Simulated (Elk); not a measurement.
# TiTe2: what the settings do to the optical spectrum

How far do the settings move the optical read-outs of TiTe2?

Program: Elk 11.2.3 (patched build). Level of theory: DFT, LDA, all-electron APW+lo, Dirac cores, scalar-relativistic bands, independent-particle optical response without local fields. Results are calculated unless marked as measured.

**1. The structure**

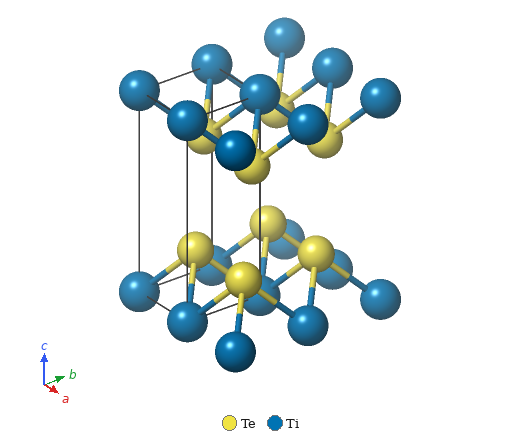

The cell as given, slightly off an axis (tellurium yellow, titanium blue). 2×2×1 cells are drawn. Bonds to atoms that aren't drawn are left out. Some periodic images of atoms are drawn too.

Structure file:

```cif
data_structure
_symmetry_space_group_name_H-M 'P 1'
_symmetry_Int_Tables_number 1
_cell_length_a 3.7770
_cell_length_b 3.7770
_cell_length_c 6.4980
_cell_angle_alpha 90.000
_cell_angle_beta 90.000
_cell_angle_gamma 120.000
_cell_volume 80.28
loop_
_atom_site_label
_atom_site_type_symbol
_atom_site_fract_x
_atom_site_fract_y
_atom_site_fract_z
_atom_site_occupancy
Te1 Te 0.33333 0.66667 0.73720 1
Te2 Te 0.66667 0.33333 0.26280 1
Ti3 Ti 0.00000 0.00000 0.00000 1
```

**2. Ground state**

First the ground state: is it a metal or has it a gap?

This step: DFT, LDA, all-electron APW+lo, Dirac cores, scalar-relativistic bands, ground state (Elk 11.2.3 (patched build)).

File elk.in:

```
tasks
  0
  120

xctype
  3

nempty
  9

lorbcnd
  .true.

rgkmax
  7.0

swidth
  0.0018375

maxscl
  100

epsengy
  1e-05

sppath
  './'

avec
  7.137495572718 0.000000000000 0.000000000000
  -3.568747786359 6.181252485373 0.000000000000
  0.000000000000 0.000000000000 12.279440357818

atoms
  2
  'Te.in'
  2
  0.333333333333 0.666666666667 0.737200000000   0.000 0.000 0.000
  0.666666666667 0.333333333333 0.262800000000   0.000 0.000 0.000
  'Ti.in'
  1
  0.000000000000 0.000000000000 0.000000000000   0.000 0.000 0.000

ngridk
  9 9 4
```

Command:

```console
$ OMP_NUM_THREADS=4 elk
```

Numbers of over 12 decimals in the logs are rounded to 6 here.

Output:

```text
┌─────────────────────────┐
│ Elk code version 11.2.3 │
└─────────────────────────┘

All units are atomic (Hartree, Bohr, etc.)

┌─────────────────────────────────────────────────┐
│ Ground-state run starting from atomic densities │
└─────────────────────────────────────────────────┘

Lattice vectors :
   7.137495573       0.000000000       0.000000000
  -3.568747786       6.181252485       0.000000000
   0.000000000       0.000000000       12.27944036

Reciprocal lattice vectors :
  0.8803067187      0.5082453210      -0.000000000
[...]
muffin-tins (core leakage)
  species : 1 (Te)
[...]
atom 2                    :    50.01625370     (  0.4046640499E-03)
  species : 2 (Ti)
   atom 1                    :    20.28301427     ( -0.3536580412E-05)
 total in muffin-tins        :    120.3155217
 total calculated charge     :    125.9981948
 total charge                :    126.0000000
 error                       :   0.1805226160E-02

┌──────────────────────────────┐
│ Self-consistent loop stopped │
└──────────────────────────────┘

Warning : core states of species 1 leak from the muffin-tin :   0.4046640499E-03

Wrote STATE.OUT
[key lines of the parts left out:]
total energy                :     -14434.664038103
```

Wall time 14 s (4 threads of Arm Neoverse V1, shared host); peak memory 0.11 GiB; 50 s of CPU time.

Numbers from this step:

- total energy: -14435 Ha
- Fermi energy: 5.939 eV
- DOS at the Fermi level: 1.568 states/eV/cell

There are states at the Fermi level within the smearing, so the occupations stay smeared and the carriers get a Drude term.

**3. Independent particles**

With the density converged, the vertical transitions are summed over the zone.

This step: DFT, LDA, all-electron APW+lo, Dirac cores, scalar-relativistic bands, independent-particle optical response without local fields (Elk 11.2.3 (patched build)).

elk.in: that of step 2 with these lines changed.

```diff
@@ -1,4 +1,10 @@
 tasks
-  0
-  120
+  121
+
+optcomp
+  1 1
+  3 3
+
+intraband
+  .true.
 
@@ -17,9 +23,7 @@
 swidth
-  0.0018375
+  0.0055124
 
-maxscl
-  100
-
-epsengy
-  1e-05
+wplot
+  400 100 0
+  0.0 0.58799
```

Command:

```console
$ OMP_NUM_THREADS=4 elk
```

Output:

```text
┌─────────────────────────────────┐
│ Elk code version 11.2.3 started │
└─────────────────────────────────┘

┌────────────────────┐
│ Current task : 121 │
└────────────────────┘

Info(dielectric):
 dielectric tensor written to EPSILON_ij.OUT
 optical conductivity written to SIGMA_ij.OUT
 plasma frequency written to PLASMA_ij.OUT
 for components
  i = 1, j = 1
  i = 3, j = 3

┌──────────────────┐
│ Elk code stopped │
└──────────────────┘
```

It took 1.6 s on 4 threads; peak memory 0.04 GiB.

This step gave:

```
Drude plasma energy, first axis : 2.783 eV
```

The Im ε has structure finer than the step of the table below, so its rows give means over 1 eV, whole bins alone (the curve runs from 0.32 to 16.0 eV). Peaks (eV: height): E ∥ x 0.6: 58.0; E ∥ z 1.4: 12.3, 3.2: 15.2, 6.2: 7.88, 7.2: 7.31.

Sum at mesh points, not converged in k. Table of Im ε by photon energy; means over each step:

| photon energy (eV) | E ∥ x | E ∥ z |
| --- | --- | --- |
| 1 | 36.0 | 8.69 |
| 2 | 11.9 | 10.8 |
| 3 | 10.2 | 14.0 |
| 4 | 9.32 | 10.8 |
| 5 | 5.99 | 7.54 |
| 6 | 3.95 | 6.30 |
| 7 | 5.81 | 6.76 |
| 8 | 5.67 | 4.52 |
| 9 | 3.66 | 3.61 |
| 10 | 2.39 | 2.71 |
| 11 | 1.75 | 1.84 |
| 12 | 1.60 | 1.33 |
| 13 | 1.06 | 0.894 |
| 14 | 0.711 | 0.686 |
| 15 | 0.475 | 0.448 |

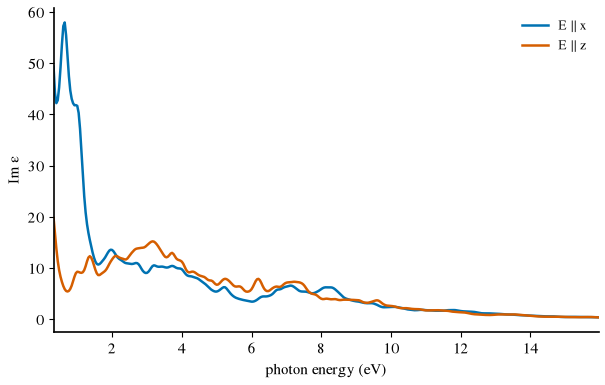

Im ε, plotted against photon energy.

**4. Ground state with PBE**

The potential changes, so the ground state is converged anew from the last density.

This step: DFT, PBE, all-electron APW+lo, Dirac cores, scalar-relativistic bands, ground state (Elk 11.2.3 (patched build)).

elk.in: that of step 3 with these lines changed.

```diff
@@ -1,13 +1,7 @@
 tasks
-  121
-
-optcomp
-  1 1
-  3 3
-
-intraband
-  .true.
+  1
+  120
 
 xctype
-  3
+  20
 
@@ -23,7 +17,9 @@
 swidth
-  0.0055124
+  0.0018375
 
-wplot
-  400 100 0
-  0.0 0.58799
+maxscl
+  100
+
+epsengy
+  1e-05
```

Command:

```console
$ OMP_NUM_THREADS=4 elk
```

Output:

```text
30
 correlation                 :     -6.594142
 electron entropic           :    -0.45074414456763E-03
 total energy                :     -14443.870940676

Density of states at Fermi energy :    42.67726475
 (states/Hartree/unit cell)

Estimated indirect band gap :   0.3547207469E-03
 from k-point 18 to k-point 5
Estimated direct band gap   :   0.1687945563E-01
 at k-point 2

Charges :
 core                        :    82.00000000
 valence                     :    44.00000000
 interstitial                :    5.684782990
[...]
muffin-tins (core leakage)
  species : 1 (Te)
[...]
atom 2                    :    50.00917916     (  0.4021381040E-03)
  species : 2 (Ti)
   atom 1                    :    20.26236373     ( -0.2204306817E-06)
 total in muffin-tins        :    120.2807220
 total calculated charge     :    125.9981869
 total charge                :    126.0000000
 error                       :   0.1813106017E-02

┌──────────────────────────────┐
│ Self-consistent loop stopped │
└──────────────────────────────┘

Warning : core states of species 1 leak from the muffin-tin :   0.4021381040E-03

Wrote STATE.OUT
[key lines of the parts left out:]
total energy                :     -14447.699313941
```

It took 21 s on 4 threads; peak memory 0.13 GiB.

Numbers from this step:

| Property | Result |
| --- | --- |
| total energy | -14448 Ha |
| Fermi energy | 6.280 eV |
| DOS at the Fermi level | 1.540 states/eV/cell |

**5. Functional PBE**

Another local or semilocal functional on the same cell shows how much of the result is the choice of functional.

This step: DFT, PBE, all-electron APW+lo, Dirac cores, scalar-relativistic bands, independent-particle optical response without local fields (Elk 11.2.3 (patched build)).

elk.in: that of step 4 with these lines changed.

```diff
@@ -1,4 +1,10 @@
 tasks
-  1
-  120
+  121
+
+optcomp
+  1 1
+  3 3
+
+intraband
+  .true.
 
@@ -17,9 +23,7 @@
 swidth
-  0.0018375
+  0.0055124
 
-maxscl
-  100
-
-epsengy
-  1e-05
+wplot
+  400 100 0
+  0.0 0.58799
```

Command:

```console
$ OMP_NUM_THREADS=4 elk
```

Output:

```text
┌─────────────────────────────────┐
│ Elk code version 11.2.3 started │
└─────────────────────────────────┘

Info(readinput): the functional depends on the density's gradient
 muffin-tin radial points multiplied by    2.00000
 (not where nrmtscf is given)

┌────────────────────┐
│ Current task : 121 │
└────────────────────┘

Info(dielectric):
 dielectric tensor written to EPSILON_ij.OUT
 optical conductivity written to SIGMA_ij.OUT
 plasma frequency written to PLASMA_ij.OUT
 for components
  i = 1, j = 1
  i = 3, j = 3

┌──────────────────┐
│ Elk code stopped │
└──────────────────┘
```

Wall time 1.7 s (4 threads); peak memory 0.04 GiB; 6.7 s of CPU time.

Numbers from this step:

- Drude plasma energy, first axis: 2.762 eV

The Im ε, E ∥ x has structure finer than the step of the table below, so its rows give means over 1 eV, whole bins alone (the curve runs from 0.32 to 16.0 eV). Peaks (eV: height): base run 0.6: 58.0; functional PBE 0.6: 56.1.

The runs together, line E ∥ x. Table of Im ε, E ∥ x by photon energy; means over each step:

| photon energy (eV) | base run | functional PBE |
| --- | --- | --- |
| 1 | 36.0 | 35.7 |
| 2 | 11.9 | 11.4 |
| 3 | 10.2 | 10.2 |
| 4 | 9.32 | 9.27 |
| 5 | 5.99 | 5.95 |
| 6 | 3.95 | 3.92 |
| 7 | 5.81 | 5.87 |
| 8 | 5.67 | 5.79 |
| 9 | 3.66 | 3.76 |
| 10 | 2.39 | 2.41 |
| 11 | 1.75 | 1.75 |
| 12 | 1.60 | 1.61 |
| 13 | 1.06 | 1.07 |
| 14 | 0.711 | 0.702 |
| 15 | 0.475 | 0.472 |

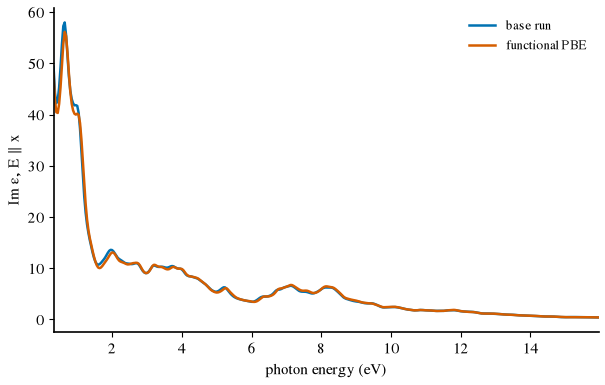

Im ε, E ∥ x, plotted against photon energy.

The Drude plasma energy along the first axis goes from 2.78 to 2.76 eV, at 1.4 times the base run's time with the bands' step included (this step alone took 1.7 s, against 1.6 s).

**6. Ground state with TB-mBJ**

This step: DFT, mBJ, all-electron APW+lo, Dirac cores, scalar-relativistic bands, ground state (Elk 11.2.3 (patched build)).

elk.in: that of step 5 with these lines changed.

```diff
@@ -1,13 +1,10 @@
 tasks
-  121
-
-optcomp
-  1 1
-  3 3
-
-intraband
-  .true.
+  1
+  120
 
 xctype
-  20
+  100 208 12
+
+metagga
+  .true.
 
@@ -23,7 +20,9 @@
 swidth
-  0.0055124
+  0.0018375
 
-wplot
-  400 100 0
-  0.0 0.58799
+maxscl
+  100
+
+epsengy
+  1e-05
```

Command:

```console
$ OMP_NUM_THREADS=4 elk
```

Output:

```text
43.677868785

Density of states at Fermi energy :    41.85979363
 (states/Hartree/unit cell)

Estimated indirect band gap :   0.3986181855E-03
 from k-point 6 to k-point 18
Estimated direct band gap   :   0.1314129780E-01
 at k-point 6

Charges :
 core                        :    82.00000000
 valence                     :    44.00000000
 interstitial                :    5.718182511
 muffin-tins (core leakage)
  species : 1 (Te)
   atom 1                    :    50.01011508     (  0.4023396056E-03)
   atom 2                    :    50.01011508     (  0.4023396056E-03)
  species : 2 (Ti)
   atom 1                    :    20.26158733     ( -0.2363136709E-07)
 total in muffin-tins        :    120.2818175
 total calculated charge     :    125.9981841
 total charge                :    126.0000000
 error                       :   0.1815941741E-02

Tran-Blaha '09 constant c :    1.164137096

RMS change in Kohn-Sham potential (target) :    814.7988442     (   1000000.000    )
Absolute change in total energy (target)   :    9.301464911     (  0.1000000000E-04)

[... 96 loops left out ...]

┌──────────────────┐
│ Loop number : 99 │
└──────────────────┘

Energies :
 Fermi                       :     0.156126
 sum of occupied eigenvalues :     -8834.3532386269
 electron kinetic            :      15329.972732403
 core electron kinetic       :      14852.093947169
 Coulomb                     :     -29379.308045921
 Coulomb potential           :     -23405.571739568
 nuclear-nuclear             :     -1417.5464800083
 electron-nuclear            :     -32546.582798496
 Hartree                     :      4584.8212325837
 Madelung                    :     -17676.522176137
 xc potential                :     -758.75423146142
 exchange                    :      0.000000
 correlation                 :      0.000000
 electron entropic           :    -0.43253651738098E-03
 total energy                :     -14049.335746055

Density of states at Fermi energy :    43.18633776
 (states/Hartree/unit cell)

Estimated indirect band gap :   0.2370614118E-03
 from k-point 26 to k-point 39
Estimated direct band gap   :   0.2905334270E-01
 at k-point 19

Charges :
 core                        :    82.00000000
 valence                     :    44.00000000
 interstitial                :    1.673239155
 muffin-tins (core leakage)
  species : 1 (Te)
[...]
species : 2 (Ti)
[...]
total in muffin-tins        :    124.3267608
 total calculated charge     :    125.9984906
 total charge                :    126.0000000
 error                       :   0.1509409098E-02

Tran-Blaha '09 constant c :    1.558092285

RMS change in Kohn-Sham potential (target) :    314.3677450     (   1000000.000    )
Absolute change in total energy (target)   :    22.03851853     (  0.1000000000E-04)

┌───────────────────┐
│ Loop number : 100 │
└───────────────────┘

Reached self-consistent loops maximum

Energies :
 Fermi                       :     0.520302
 sum of occupied eigenvalues :     -8797.9294495565
 electron kinetic            :      15241.467097236
 core electron kinetic       :      14820.939458025
 Coulomb                     :     -29354.381335873
 Coulomb potential           :     -23465.029902423
 nuclear-nuclear             :     -1417.5464800083
 electron-nuclear            :     -32434.292559427
 Hartree                     :      4497.4577035616
 Madelung                    :     -17621.866384662
 xc potential                :     -574.36664436962
 exchange                    :      0.000000
 correlation                 :      0.000000
 electron entropic           :    -0.20048451954885E-06
 total energy                :     -14112.914238838

Density of states at Fermi energy :   0.5372992065E-02
 (states/Hartree/unit cell)

Estimated indirect band gap :   0.3428152645E-01
 from k-point 1 to k-point 5
Estimated direct band gap   :   0.4953498894E-01
 at k-point 17

Charges :
 core                        :    82.00000000
 valence                     :    44.00000000
 interstitial                :    4.062526338
 muffin-tins (core leakage)
  species : 1 (Te)
[...]
atom 2                    :    51.76037789     (  0.2136279615E-03)
  species : 2 (Ti)
   atom 1                    :    18.41671787     ( -0.2378883046E-07)
 total in muffin-tins        :    121.9374737
 total calculated charge     :    125.9983603
 total charge                :    126.0000000
 error                       :   0.1639677335E-02

Tran-Blaha '09 constant c :    1.374413844

┌──────────────────────────────┐
│ Self-consistent loop stopped │
└──────────────────────────────┘

Warning : core states of species 1 leak from the muffin-tin :   0.2136279615E-03

Wrote STATE.OUT
```

Run time: 7.3 min. Hardware: 4 threads; peak memory 0.45 GiB.

No converged result was reached; the numbers in the log don't describe the system.

**7. Ground state with TB-mBJ and spin-orbit coupling**

This step: DFT, mBJ, all-electron APW+lo, Dirac cores, scalar-relativistic bands with second-variational spin-orbit coupling, ground state (Elk 11.2.3 (patched build)).

elk.in: that of step 6 with these lines changed.

```diff
@@ -18,2 +18,8 @@
   7.0
+
+spinorb
+  .true.
+
+cmagz
+  .true.
```

Command:

```console
$ OMP_NUM_THREADS=4 elk
```

Output:

```text
Tran-Blaha '09 constant c :    1.214291679

┌─────────────────┐
│ Loop number : 2 │
└─────────────────┘

Energies :
 Fermi                       :     0.421182
 sum of occupied eigenvalues :     -8734.2565523997
 electron kinetic            :      15261.230024540
 core electron kinetic       :      14867.560449420
 Coulomb                     :     -29291.031649082
 Coulomb potential           :     -23487.915363389
 nuclear-nuclear             :     -1417.5464800083
 electron-nuclear            :     -32285.670795373
 Hartree                     :      4412.1856262989
 Madelung                    :     -17547.073967388
 xc potential                :     -507.57121354088
 xc effective B-field        :    -0.14616214402162E-07
 external B-field            :      0.000000
 exchange                    :      0.000000
 correlation                 :      0.000000
 electron entropic           :    -0.26270693662159E-08
 total energy                :     -14029.801624545
 (external B-field energy excluded from total)

Density of states at Fermi energy :   0.5456906976E-04
 (states/Hartree/unit cell)

Estimated indirect band gap :   0.4697081342E-01
 from k-point 1 to k-point 36
Estimated direct band gap   :   0.1060880363
 at k-point 16

Charges :
 core                        :    82.00000000
 valence                     :    44.00000000
 interstitial                :    6.176629611
 muffin-tins (core leakage)
  species : 1 (Te)
   atom 1                    :    50.73822982     (  0.3639809450E-03)
   atom 2                    :    50.73822982     (  0.3639809450E-03)
  species : 2 (Ti)
   atom 1                    :    18.34691074     ( -0.2348077999E-07)
 total in muffin-tins        :    119.8233704
 total calculated charge     :    125.9986615
 total charge                :    126.0000000
 error                       :   0.1338530670E-02

Moments :
 interstitial                :   0.1050371324E-23
 muffin-tins
  species : 1 (Te)
   atom 1                    :   0.2246087759E-19
   atom 2                    :   0.2246087759E-19
  species : 2 (Ti)
   atom 1                    :   0.3476829051E-23
 total in muffin-tins        :   0.4492523201E-19
 total moment                :   0.4492628238E-19

Tran-Blaha '09 constant c :    1.214213977

RMS change in Kohn-Sham potential (target) :    242.9828277     (   1000000.000    )
Absolute change in total energy (target)   :    21.43311588     (  0.1000000000E-04)

[... 57 loops left out ...]

┌──────────────────┐
│ Loop number : 60 │
└──────────────────┘

Energies :
 Fermi                       :     0.301851
 sum of occupied eigenvalues :     -8767.6025920347
 electron kinetic            :      15246.255356528
 core electron kinetic       :      14850.253972034
 Coulomb                     :     -29299.584070280
 Coulomb potential           :     -23483.325713539
 nuclear-nuclear             :     -1417.5464800083
 electron-nuclear            :     -32306.964922102
 Hartree                     :      4424.9273318303
 Madelung                    :     -17557.921213511
 xc potential                :     -530.53223500996
 xc effective B-field        :    -0.17643984838519E-07
 external B-field            :      0.000000
 exchange                    :      0.000000
 correlation                 :      0.000000
 electron entropic           :    -0.83969627020202E-07
 total energy                :     -14053.328713836
 (external B-field energy excluded from total)

Density of states at Fermi energy :   0.2366351392E-02
 (states/Hartree/unit cell)

Estimated indirect band gap :   0.3327920539E-01
 from k-point 1 to k-point 36
Estimated direct band gap   :   0.7467473372E-01
 at k-point 1

Charges :
 core                        :    82.00000000
 valence                     :    44.00000000
 interstitial                :    5.800492993
 muffin-tins (core leakage)
  species : 1 (Te)
   atom 1                    :    50.64766358     (  0.3791547169E-03)
   atom 2                    :    50.64766358     (  0.3791547169E-03)
  species : 2 (Ti)
   atom 1                    :    18.90417986     ( -0.2362436646E-07)
 total in muffin-tins        :    120.1995070
 total calculated charge     :    125.9982195
 total charge                :    126.0000000
 error                       :   0.1780509944E-02

Moments :
 interstitial                :   0.2572136733E-21
 muffin-tins
  species : 1 (Te)
   atom 1                    :   0.1277229208E-19
   atom 2                    :   0.1277229208E-19
  species : 2 (Ti)
   atom 1                    :   0.1168165009E-22
 total in muffin-tins        :   0.2555626581E-19
 total moment                :   0.2581347949E-19

Tran-Blaha '09 constant c :    1.198778804

RMS change in Kohn-Sham potential (target) :    37.41842511     (   1000000.000    )
Absolute change in total energy (target)   :    1.733833760     (  0.1000000000E-04)

┌──────────────────┐
│ Loop number : 61 │
└──────────────────┘
```

Wall time 23 min (4 threads); peak memory 1.1 GiB.

The run was cut off at its time limit.

**8. Outcome**

* Drude plasma energy, first axis: 2.78 eV

The Drude plasma energy along the first axis changes by under 1 % in “functional PBE”. Along x the bare Drude plasma energy is 2.8 eV; Re ε first rises through zero at 0.34 eV, far lower, because interband transitions screen the carriers. Im ε is 47 there, so the loss peak at that energy is weak. The carriers' damping of 0.15 eV is typed, not computed; at 0.8 eV the carriers give 5 % of Im ε along the first axis; the rest comes from the sum over bands, which at low energy also holds close bands and the noise of the mesh. Spin-orbit coupling is left out of the base run although heavy atoms are present. In the base run the sum runs over mesh points 0.24 Å⁻¹ apart with no interpolation, so peaks are partly noise of the mesh, and the Drude plasma energy, a sum over the Fermi surface, isn't converged. Besides steps told in other documents, this task had 1 step that the program refused or didn't finish and 1 step that ran out of time; those not told in a step above aren't shown.

[Machine, clock and banner lines and Python warnings are left out of the logs.]

[Logs are printed without paths, hosts, clocks, repeated set-up lines and the standing remarks that a program may print on its own settings, such as how far it seeks lower states.]

[Hosts, paths, dates, database ids (printed as entryN), source tags and the programs' standing remarks are cut or masked in the printed files.]
